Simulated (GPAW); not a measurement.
# X-ray absorption near the Pd L₃ edge of Cu₃Pd: what the core hole does

Cu₃Pd (space group Pm3̄m, No. 221), a = 3.690 Å. Nearest to the absorbing atom are 12 Cu at 2.61 Å. The Pd L₃ edge was computed with LDA in GPAW, from dipole transitions into the empty bands. The lines are broadened by a Gaussian of 2.25 eV full width that widens to 3.5 eV at 25 eV.

Both curves are for the same site and scaled to the same mean over the first 20 eV, so a change of the whole doesn't show. Each counts energy from its own Fermi level.

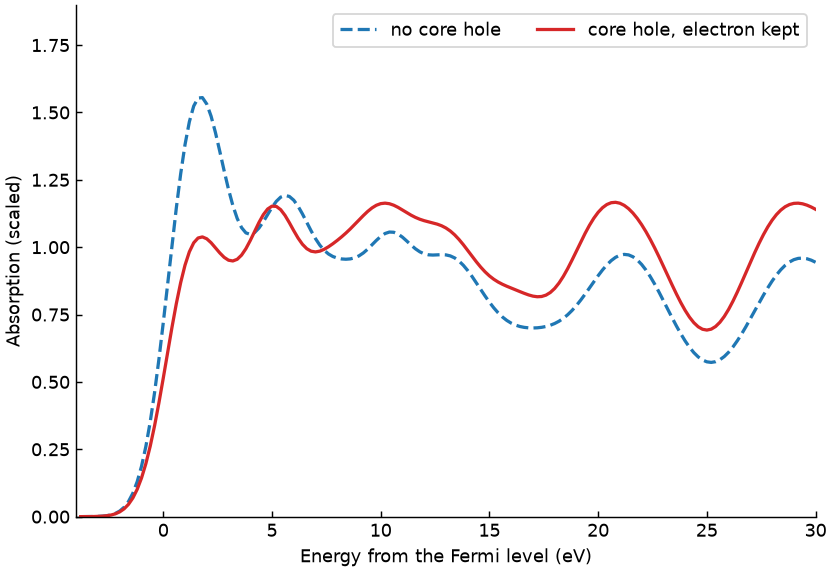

With the hole, the first 6 eV of the scaled curve hold 19 % less weight than without it. Point by point the curves differ by up to 33 % of the greatest height. In a metal the hole can pull levels below the Fermi level, where they fill and no longer absorb. A strong maximum stays near 1.8 eV and shrinks to 67 % of its height. The L₂ edge, which follows at higher energy, isn't included. The cell is small for a core hole: its images are 6.4 Å away.

Run times and hardware (GPAW, LDA, Cu3Pd, cutoff 430 eV), all on 4 MPI ranks of Intel Xeon Platinum 8375C at 2.90GHz (Ice Lake), shared host:

| run | atoms | k-mesh | spectrum's k-mesh | empty bands | core hole | wall time |
| --- | --- | --- | --- | --- | --- | --- |
| SCF | 4 | 7×7×7 | – | – | – | 8.8 s |
| core-level spectrum | 4 | 9×9×9 | 7×7×7 | 38 | – | 20 s |
| core-level spectrum | 16 | 5×5×5 | 5×5×5 | 142 | XCH | 93 s |
